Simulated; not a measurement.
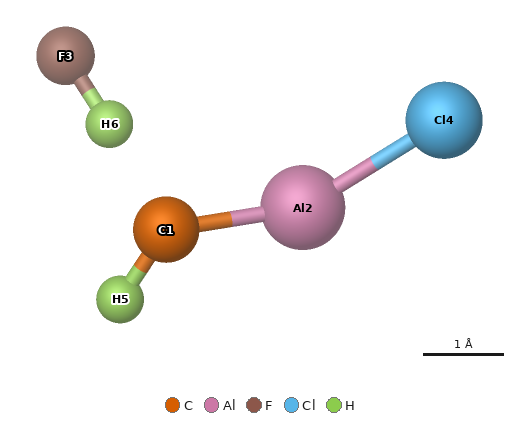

Figure 1. The structure (ball-and-stick view, seen at a tilt; atoms are numbered from 1 in the order of the input). Sticks mark near contacts. Bond lengths as drawn: Al–C 1.79 Å, Al–Cl 2.17 Å, C–H 1.10 Å and F–H 1.04 Å.

## Single-point calculation, with input and output: CH2AlClF (charge −1)

The run: single-point calculation of CH2AlClF, charge −1. Method and program: RKS wB97M-V/def2-TZVPPD.

The geometry comes from this level: PBE0-D4/def2-TZVPD.

Input
```yaml
crystal:
  periodic: [false, false, false]
  atoms:
    - {symbol: C, position_ang: [0.373044, 0.329715, 0.661051]}
    - {symbol: Al, position_ang: [-0.239939, -0.555292, -0.774563]}
    - {symbol: F, position_ang: [2.239450, -1.196306, 1.688871]}
    - {symbol: Cl, position_ang: [-1.426210, -2.259802, -1.386770]}
    - {symbol: H, position_ang: [0.706566, 1.372917, 0.650270]}
    - {symbol: H, position_ang: [1.516309, -0.614320, 1.211660]}
basis:
  gaussian: {orbitals: "def2-TZVPPD.json"}
total_charge: -1
hamiltonian: {xc: {name: wB97M-V}}
```

Machine: 2 threads of Arm Neoverse V2, 23 GiB of memory available, shared host.

Run as:
```bash
dft run in.yaml --threads 2 --pin off --events-out ev --progress --plain --max-ram 4352MiB
```

What the program printed
```
Functional definition: wB97M-V
  name "wB97M-V"
  cite "Mardirossian & Head-Gordon, J. Chem. Phys. 144, 214110 (2016) doi:10.1063/1.4952647"
  cite "Becke, J. Chem. Phys. 107, 8554 (1997) doi:10.1063/1.475007"
  cite "Vydrov & Van Voorhis, J. Chem. Phys. 133, 244103 (2010) doi:10.1063/1.3521275"
  # Of w^i u^j: cxij and so on, Table III.
  parameter omega = 0.3/bohr
  parameter cx = 0.15
  parameter cx01 = 1.007
  parameter cx10 = 0.259
  parameter css00 = 0.443
  parameter css04 = -1.437
  parameter css10 = -4.535
  parameter css20 = -3.390
  parameter css43 = 4.278
  parameter cos00 = 1.000
  parameter cos10 = 1.358
  parameter cos20 = 2.924
  parameter cos21 = -8.812
  parameter cos60 = -1.390
  parameter cos61 = 9.142
  parameter b = 6.0
  parameter c = 0.01
  gx(w, u) = 1 - cx + cx01*u + cx10*w
  gss(w, u) = css00 + css04*u^4 + css10*w + css20*w^2 + css43*w^4*u^3
  gos(w, u) = cos00 + cos10*w + (cos20 + cos21*u)*w^2 + (cos60 + cos61*u)*w^6
  exchange = spin_sum(e_x_unif_sr(omega)*gx(b97_w, b97_u_x)) + cx*exact_x_sr(omega) + exact_x_lr(omega)
  correlation = spin_sum(e_c_pw_mod_same_spin*gss(b97_w, b97_u_same))
      + integral(e_c_pw_mod_opposite_spin*gos(b97_w_opposite, b97_u_opposite)) + vv10(b, c)
1117 factors; their error is unknown
289 factors; integrals over basis functions are off by at most 3.3e-5 eV
mean field evaluation 1: about -22900.5094 eV, gradient 4.4e1 eV
mean field evaluation 2: about -22889.7159 eV, gradient 7.0e1 eV
mean field evaluation 4: about -22906.2370 eV, gradient 1.8e0 eV
mean field evaluation 8: about -22906.2630 eV, gradient 2.0e-1 eV
mean field evaluation 16: about -22906.2958 eV, gradient 4.1e-3 eV
mean field -22906.29579564 eV, -841.7908440448 hartree, gradient 3.1e-5 eV, S^2 0.000000; 0 other end points of the search recorded, 0 dependent functions left out
reference -22906.29586279 eV, -841.7908465126 hartree; 24, 24 occupied and 186, 186 virtual orbitals, 1117 factors
Total energy: -22906.29586279 eV, -841.7908465126 hartree
```

Key numbers

| quantity | value |
| --- | --- |
| outcome | converged |
| total energy | −22906.2959 eV |
| SCF solution under orbital rotations | stable |
| wall time | 16 s (CPU time 32 s) |
| peak memory | 0.63 GiB |
